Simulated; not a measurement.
# Tc of NaBi (P4/mmm) from its phonons, part 3 of 3

Each step names its level of theory.

So far, log mean phonon energy ħω_log (meV): step 2 (coupling and resistivity: PseudoDojo files, PBEsol PseudoDojo norm-conserving) 5.65; step 3 (electron–phonon run: finite displacements, PBEsol) 5.62.

## Step 4: Resistivity: spin–orbit coupling

Spin–orbit coupling splits bands near the Fermi level of heavy elements; the run uses the base functional.

This step: DFT PBEsol, spin-orbit coupling, plane waves, PAW.

File input.yaml:

```yaml
crystal:
  lattice:
    - [3.3814033219, 0.0, 0.0]
    - [0.0, 3.3814033219, 0.0]
    - [0.0, 0.0, 4.8413209225]
  atoms:
    - { symbol: Na, position: [0.5, 0.5, 0.5] }
    - { symbol: Bi, position: [0.0, 0.0, 0.0] }
kpoints:
  mp_grid: { grid: [6, 6, 4] }
hamiltonian:
  xc: pbesol
  pseudopotentials: { kind: paw_fr }
scf:
  occupations: { method: methfessel_paxton, width: 0.2 }
output:
  eigenvalues: true
magnetization:
  noncollinear: true
  spin_orbit: true
phonons:
  method: dfpt
  qmesh: [2, 2, 2]
  temperatures: { t_max: 1000, t_step: 50 }
  qpath:
    path:
      - [[0.0, 0.0, 0.0], [0.0, 0.5, 0.0], [0.5, 0.5, 0.0], [0.0, 0.0, 0.0], [0.0, 0.0, 0.5], [0.0, 0.5, 0.5], [0.5, 0.5, 0.5], [0.0, 0.0, 0.5]]
      - [[0.0, 0.5, 0.0], [0.0, 0.5, 0.5]]
      - [[0.5, 0.5, 0.0], [0.5, 0.5, 0.5]]
    npoints: 10
  electrical_resistivity:
    mesh: [12, 12, 8]
    temperatures: [20.0, 50.0, 80.0, 100.0, 150.0, 200.0, 273.0, 300.0, 400.0, 500.0, 600.0, 800.0]
  superconductivity: { mesh: [12, 12, 8], eliashberg_equations: false }
```

Launch:

```sh
dft run input.yaml --threads 4 --pin off --max-ram 10240MiB --backend cpu --events-out ev --progress --plain --runs-dir out
```

Numbers of over 12 decimals in the logs are rounded to 6 here.

The log of the run:

```text
[...]
non-collinear run that drives no moment, with spin-orbit: no starting moment large enough to seed its density (crystal.atoms[].spin), no starting occupations that ask for one, no magnetisation constraint and no magnetic field, so the semilocal B_xc is pinned to zero
Crystal: 2 atoms, lattice volume = 55.355 Å³
Basis set: ecut = 420 eV, 1065 PW (Γ), exchange–correlation on 48×48×72 points (8 copies of the dense FFT grid, shifted against one another)
Bands: 32, of which v1, the nominal top of the filled ones, is band 24 counted from 1 (23 counted from 0)
Symmetry: 16 space group operations + 16 with time reversal
k-points: 30 of 144
Projection manifold: j_resolved (fully-relativistic pseudo-atomic orbitals)
[...]
SCF iter   1: F=—  HF=-13759.996299 eV  |F-HF|=—  |Δ(HF+E_count)|=         —  Δρ=4.06e-2  dr2=1.33e0  dr2_m=0.00e0 (ungated)  ethr=3.10e-3  |M|=0.00e0 ∫|m|=0.00e0 μB  |m|>n=0.0e0 m-floor=0.0e0 τ_xc=0.0e0  β_m=0.30  ⟨swp⟩=9.1  Hψ=2710  notcnv=0
[...]
SCF iter   2: F=—  HF=-13759.491732 eV  |F-HF|=—  |Δ(HF+E_count)|=   5.05e-1  S|Δr|=    0.00e0  Δρ=1.84e-2  dr2=1.90e-1  dr2_m=0.00e0 (ungated)  ethr=3.10e-3  |M|=0.00e0 ∫|m|=0.00e0 μB  |m|>n=0.0e0 m-floor=0.0e0 τ_xc=0.0e0  β_m=0.38  ⟨swp⟩=3.6  Hψ=1040  notcnv=0  defer=86
[...]
spin=Noncollinear: Kerker preconditioning applied to the charge; magnetization (m_x, m_y, m_z) channels mix plain (no charge-response kernel on spin).
SCF iter   3: F=—  HF=-13759.424748 eV  |F-HF|=—  |Δ(HF+E_count)|=   6.70e-2  S|Δr|=    0.00e0  Δρ=6.93e-3  dr2=2.81e-2  dr2_m=0.00e0 (ungated)  ethr=7.92e-4  |M|=0.00e0 ∫|m|=0.00e0 μB  |m|>n=0.0e0 m-floor=0.0e0 τ_xc=0.0e0  β_m=0.69  ⟨swp⟩=2.0  Hψ=843  notcnv=0  defer=86
[...]
SCF iter  12: F=-13759.420586 eV  HF=-13759.420586 eV  |F-HF|=1.09e-11  |Δ(HF+E_count)|=  1.27e-11  S|Δr|=    0.00e0  Δρ=5.36e-8  dr2=3.24e-12  dr2_m=0.00e0 (ungated)  ethr=1.00e-12  |M|=0.00e0 ∫|m|=0.00e0 μB  |m|>n=0.0e0 m-floor=0.0e0 τ_xc=0.0e0  ⟨swp⟩=12.8  Hψ=2493  notcnv=0
SCF 1 converged in 12 iterations: F = -13759.420586 eV  dr2 = 3.24e-12
[...]
Projection manifold: j_resolved (fully-relativistic pseudo-atomic orbitals)
[...]
SCF iter   5: F=-13759.420586 eV  HF=-13759.420586 eV  |F-HF|=9.09e-12  |Δ(HF+E_count)|=  9.09e-12  S|Δr|=    0.00e0  Δρ=7.71e-8  dr2=2.58e-12  dr2_m=0.00e0 (ungated)  ethr=1.00e-12  |M|=0.00e0 ∫|m|=0.00e0 μB  |m|>n=0.0e0 m-floor=0.0e0 τ_xc=0.0e0  ⟨swp⟩=4.3  Hψ=1295  notcnv=0
SCF 2 converged in 5 iterations: F = -13759.420586 eV  dr2 = 2.58e-12
[...]
Projection manifold: j_resolved (fully-relativistic pseudo-atomic orbitals)
SCF iter   1: F=—  HF=-13759.996299 eV  |F-HF|=—  |Δ(HF+E_count)|=         —  Δρ=4.06e-2  dr2=1.33e0  dr2_m=0.00e0 (ungated)  ethr=3.10e-3  |M|=0.00e0 ∫|m|=0.00e0 μB  |m|>n=0.0e0 m-floor=0.0e0 τ_xc=0.0e0  β_m=0.30  ⟨swp⟩=9.1  Hψ=2710  notcnv=0
[...]
SCF iter  12: F=-13759.420586 eV  HF=-13759.420586 eV  |F-HF|=7.28e-12  |Δ(HF+E_count)|=  1.27e-11  S|Δr|=    0.00e0  Δρ=5.34e-8  dr2=3.26e-12  dr2_m=0.00e0 (ungated)  ethr=1.00e-12  |M|=0.00e0 ∫|m|=0.00e0 μB  |m|>n=0.0e0 m-floor=0.0e0 τ_xc=0.0e0  ⟨swp⟩=2.4  Hψ=973  notcnv=0
SCF 3 converged in 12 iterations: F = -13759.420586 eV  dr2 = 3.26e-12
[...]
SCF converged after 12 iterations
[...]
Magnetization: |M| = 0.0000 μB,  M = (+0.0000, +0.0000, +0.0000) μB
Absolute magnetization: 0.0000 μB (∫|m|)
  site 0: m = (+0.0000, +0.0000, +0.0000) μB, |m| = 0.0000 μB  (R = 1.39 Å)
  site 1: m = (+0.0000, +0.0000, +0.0000) μB, |m| = 0.0000 μB  (R = 1.39 Å)
Free energy (F): -13759.420586 eV
[...]
Internal energy: -13759.409361 eV  (E = F + TS)
E sigma→0 (E₀):  -13759.417779 eV
Entropy (-TS):   -0.011225 eV (-5.612 meV/atom)
Fermi energy:    7.907380 eV
[...]
--- Band table (eV; the first three rows and the last of 30) ---
  k-point 0: bands = [... 20 lower, 5.5630, 5.5630, 8.2883, 8.2883, 10.0227, 10.0227, 11.6909, 11.6909, ... 4 higher]
  k-point 1: bands = [... 20 lower, 4.2491, 4.2491, 9.6299, 9.6299, 11.0940, 11.0940, 11.8000, 11.8000, ... 4 higher]
  k-point 2: bands = [... 20 lower, 3.4563, 3.4563, 9.8422, 9.8422, 11.9190, 11.9190, 14.2153, 14.2153, ... 4 higher]
  k-point 29: bands = [... 20 lower, 4.5483, 4.5483, 6.0826, 6.0826, 7.8358, 7.8358, 10.9195, 10.9195, ... 4 higher]
[...]
ASR residual: 4.162e-5 → 0.000e0 eV/Å²; symmetrization residual: 1.625e-7 eV/Å²
  ASR residual per site (eV/Å²): 9.48e-6 4.16e-5
  Γ frequencies (cm⁻¹): 0.00 0.00 0.00 99.77 99.77 157.66
--- Phonons (arbitrary-q DFPT): 6 irreducible q on the 2×2×2 mesh ---
[...]
interpolated dispersion: 93 rows × 6 modes
[...]
--- Electrical resistivity: potentials and phonons of a 2×2×2 supercell ---
[...]
at the Fermi level of each mesh (of a tensor a third of its trace):
[...]
12×12×8                     0.3330              5.7944    0.7545    0.8789           5.503
          6×6×4                     0.3858              6.0610    0.7015    0.8798           5.280
  resistivity on the deck's mesh, µΩ·cm:
[...]
20.00      1.2961e0              no     5.2125e-1     5.2125e-1      2.8458e0        1.6541e0          1.2608e0
     50.00      7.1663e0              no      3.3552e0      3.3552e0      1.4789e1        7.6869e0          6.6307e0
     80.00      1.2762e1              no      5.9982e0      5.9982e0      2.6289e1        1.3535e1          1.1835e1
    100.00      1.6359e1              no      7.6828e0      7.6828e0      3.3711e1        1.7313e1          1.5192e1
    150.00      2.5144e1              no      1.1774e1      1.1774e1      5.1883e1        2.6519e1          2.3390e1
    200.00      3.3744e1              no      1.5784e1      1.5784e1      6.9666e1        3.5560e1          3.1413e1
    273.00      4.6204e1              no      2.1611e1      2.1611e1      9.5389e1        4.8677e1          4.3035e1
    300.00      5.0799e1              no      2.3767e1      2.3767e1      1.0486e2        5.3525e1          4.7321e1
    400.00      6.7855e1              no      3.1797e1      3.1797e1      1.3997e2        7.1496e1          6.3241e1
    500.00      8.4894e1              no      3.9860e1      3.9860e1      1.7496e2        8.9484e1          7.9150e1
    600.00      1.0192e2              no      4.7937e1      4.7937e1      2.0989e2        1.0746e2          9.5057e1
    800.00      1.3604e2              no      6.4166e1      6.4166e1      2.7978e2        1.4348e2          1.2696e2
[...]
not converged in the mesh (λ; the resistivity at 20 K by 10.71 %; the resistivity at 50 K by 14.48 %; the resistivity at 80 K by 13.97 %; the resistivity at 100 K by 12.98 %; the resistivity at 150 K by 9.95 %; the resistivity at 200 K by 7.16 %; the resistivity at 273 K by 4.20 %; the resistivity at 300 K by 3.52 %; the resistivity at 400 K by 2.71 %; the resistivity at 500 K by 3.70 %; the resistivity at 600 K by [...]
  vibrations of 8 cells: unjudged by the run; compare a larger repeat
[...]
--- Superconductivity: potentials and phonons of a 2×2×2 supercell ---
  pairing by harmonic phonons, in the closed forms alone; spin fluctuations are left out
           mesh         λ    ħω_log (meV)  μ* declared at (meV)
        12×12×8    0.7545           5.503                6.266
          6×6×4    0.7015           5.280                6.068
  λ by the species' shares of the modes' patterns: Na 0.0421, Bi 0.7124
[...]
0.08      3.035         3.170             -             -             -             -              -
      0.10      2.643         2.750             -             -             -             -              -
      0.12      2.269         2.354             -             -             -             -              -
      0.13      2.090         2.165             -             -             -             -              -
      0.14      1.917         1.982             -             -             -             -              -
      0.16      1.589         1.639             -             -             -             -              -
      0.20      1.016         1.044             -             -             -             -              -
[...]
vibrations of 8 cells: unjudged by the run; compare a larger repeat
[...]
```

It took 2.9 min on 4 threads of Arm Neoverse V2, shared host; peak memory 0.88 GiB.

This step gave:

```yaml
zero_point_energy: 0.03287 eV/cell
highest_frequency_solved_or_plainly_interpolated: 171.2 cm⁻¹
debye_temperature_second_moment: 188 K
resistivity_at_300_k: 50.8 μΩ cm, mean of the axes
coupling_constant_lambda: 0.7545
density_of_states_at_the_fermi_level: 0.333 states/eV a spin and cell
log_mean_phonon_energy_omega_log: 5.503 meV
transport_coupling_constant_lambda_tr: 1.039, 1.039, 0.5596 (xx, yy, zz)
drude_plasma_energy: 6.867, 6.867, 2.531 eV (xx, yy, zz)
resistivity_times_mean_free_path: 11.96, 11.96, 51.69 × 10⁻¹⁶ Ω m² (xx, yy, zz)
second_moment_phonon_energy_omega: 6.266 meV
coupling_lambda_by_branch: 0.226, 0.216, 0.287, 0.00645, 0.0109, 0.00823 (branches by rank of frequency)
```

Transition temperatures:

| μ* | McMillan Tc (K) | Allen–Dynes Tc (K) |
| --- | --- | --- |
| 0.08 | 3.03 | 3.17 |
| 0.1 | 2.64 | 2.75 |
| 0.12 | 2.27 | 2.35 |
| 0.13 | 2.09 | 2.16 |
| 0.14 | 1.92 | 1.98 |
| 0.16 | 1.59 | 1.64 |
| 0.2 | 1.02 | 1.04 |

The Eliashberg function α²F has structure finer than the step of the table below, so its rows give means over 1 meV, whole bins alone (the curve runs from 0.083 to 21.1 meV). Peaks (meV: height): α²F 5.2: 0.918, 6.2: 0.889; α²F tr 5.2: 1.09, 6.2: 1.23.

Table of Eliashberg function α²F by phonon energy; means over each step:

| phonon energy (meV) | α²F | α²F tr |
| --- | --- | --- |
| 1 | 8.5e-4 | 3.5e-4 |
| 2 | 0.00814 | 0.00405 |
| 3 | 0.0285 | 0.0209 |
| 4 | 0.210 | 0.203 |
| 5 | 0.588 | 0.650 |
| 6 | 0.818 | 1.09 |
| 7 | 0.298 | 0.388 |
| 8 | 0.0262 | 0.0353 |
| 9 | 0 | 0 |
| 10 | 6.4e-5 | 5.0e-5 |
| 11 | 0.00300 | 0.00237 |
| 12 | 0.00839 | 0.00709 |
| 13 | 0.0121 | 0.00935 |
| 14 | 0.0129 | 0.0109 |
| 15 | 0.0135 | 0.0110 |
| 16 | 0.0149 | 0.0124 |
| 17 | 0.0381 | 0.0357 |
| 18 | 0.0469 | 0.0452 |
| 19 | 0.0275 | 0.0221 |
| 20 | 0.0250 | 0.0211 |

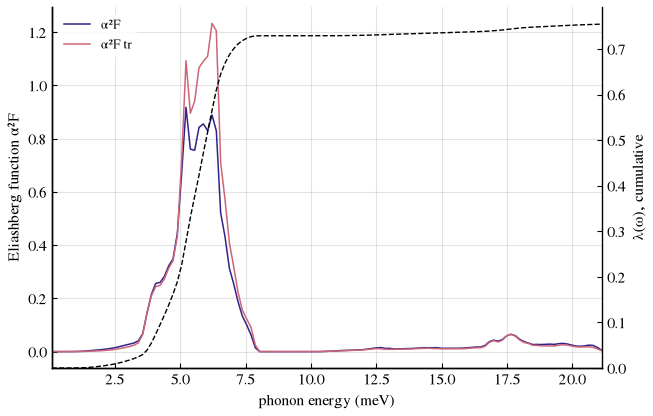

Eliashberg function α²F against phonon energy. The dashed line is the running λ.

Eliashberg function α²F against phonon energy; read off at these points:

| phonon energy (meV) | α²F | Na | Bi |
| --- | --- | --- | --- |
| 1.0 | 4.6e-4 | 5.3e-5 | 4.1e-4 |
| 2.0 | 0.00768 | 6.6e-4 | 0.00701 |
| 3.0 | 0.0263 | 0.00186 | 0.0244 |
| 4.0 | 0.241 | 0.00414 | 0.237 |
| 5.0 | 0.594 | 0.00999 | 0.584 |
| 5.2 | 0.885 | 0.0131 | 0.872 |
| 6.0 | 0.838 | 0.0148 | 0.823 |
| 6.2 | 0.883 | 0.0168 | 0.866 |
| 6.4 | 0.796 | 0.0242 | 0.772 |
| 7.0 | 0.271 | 0.0103 | 0.261 |
| 8.0 | 0.00357 | 2.4e-5 | 0.00352 |
| 9.0 | 0 | 0 | 0 |
| 10.0 | 0 | 0 | 0 |
| 11.0 | 0.00306 | 0.00306 | 1.0e-4 |
| 12.0 | 0.00747 | 0.00717 | 2.9e-4 |
| 13.0 | 0.0124 | 0.0118 | 6.0e-4 |
| 14.0 | 0.0128 | 0.0124 | 4.0e-4 |
| 15.0 | 0.0125 | 0.0121 | 3.0e-4 |
| 16.0 | 0.0147 | 0.0145 | 3.0e-4 |
| 17.0 | 0.0430 | 0.0423 | 7.0e-4 |
| 17.7 | 0.0635 | 0.0611 | 0.00243 |
| 18.0 | 0.0458 | 0.0435 | 0.00238 |
| 19.0 | 0.0274 | 0.0269 | 5.0e-4 |
| 20.0 | 0.0242 | 0.0239 | 2.9e-4 |
| 21.0 | 0.0134 | 0.0134 | 8.3e-5 |

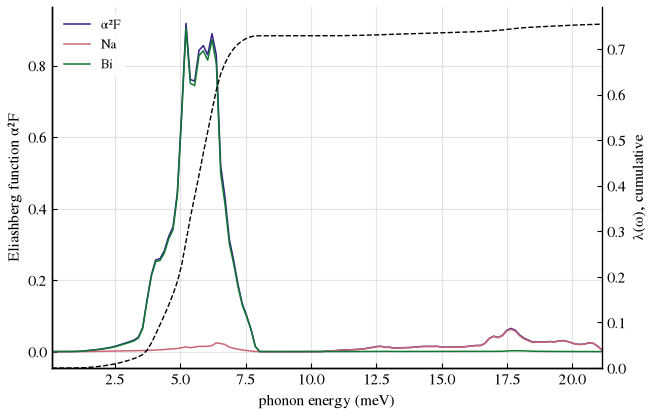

Eliashberg function α²F against phonon energy. The dashed line is the running λ.

## Step 5: What came out

```yaml
meshes: q 2×2×2, k 6×6×4, scattering 12×12×8
coupling_constant_lambda: 0.754
log_mean_phonon_energy_omega_log: 5.50 meV
allen_dynes_tc_at_mu_star_0p1: 2.75 K
allen_dynes_tc_at_mu_star_0p13: 2.16 K
```

In words: In the last run (PBEsol, spin–orbit coupling, q 2×2×2, k 6×6×4, scattering 12×12×8), with λ = 0.75 and ħω_log = 5.50 meV, Tc at μ* = 0.13 is 2.1 K by McMillan's formula and 2.2 K by Allen and Dynes's. Allen and Dynes's formula meets the measured 2 K at μ* near 0.14. Raising μ* from 0.10 to 0.16 lowers the Allen–Dynes value from 2.8 to 1.6 K. By the run's own test λ is not converged in the fine mesh: it moves by 7 % between the two finest. The run's transport test calls it not converged in the mesh; ρ(300 K) moves by 4 % in the component that moves most. λ of these runs moves by 2 to 7 % between their two finest meshes, and Tc by more, so small gaps between the runs or to the measured value rank nothing. These meshes are coarse. Over the runs, λ takes the values 0.688, 0.698 and 0.754, in the order shown. μ* is a typed number, phonons are harmonic, and spin fluctuations are left out; at μ* = 0.13 McMillan's formula turns 1 % in λ into about 2.6 % in Tc.

Calculation against experiment:

```
                                                   quantity  measured  Allen–Dynes, PBEsol, q 2×2×2, fine 12×12×8, PseudoDojo files  Allen–Dynes, PBEsol, q 2×2×2, fine 12×12×8, displacements  Allen–Dynes, PBEsol SOC, q 2×2×2, fine 12×12×8
superconducting transition temperature (μ* = 0.13) (kelvin)         2                                                1.71 (-14.5 %)                                             1.77 (-11.5 %)                                   2.16 (+8.0 %)
```

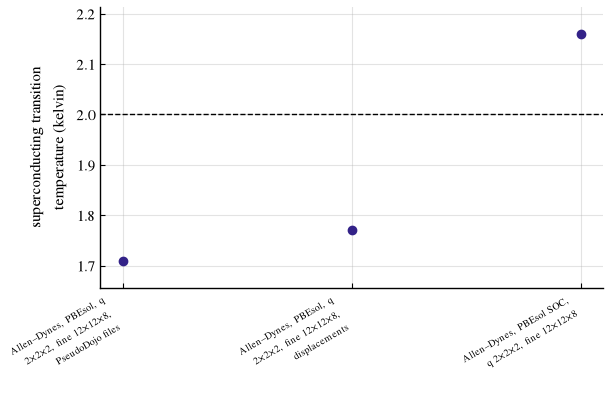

The superconducting transition temperature by level; the dashed line is the measured value.

Measured values from arxiv:1502.03547 (2015).

Verdict: For the superconducting transition temperature, of the levels listed nearest comes Allen–Dynes, PBEsol SOC, q 2×2×2, fine 12×12×8 (+8.0 %, fair agreement) and farthest Allen–Dynes, PBEsol, q 2×2×2, fine 12×12×8, PseudoDojo files (-14.5 %, fair agreement). Limits of convergence are named above.

[Logs are printed without paths, hosts, clocks, repeated set-up lines and the standing remarks that a program may print on its own settings, such as how far it seeks lower states.]

[Hosts, paths, dates, database ids (printed as entryN), source tags and the programs' standing remarks are cut or masked in the printed files.]
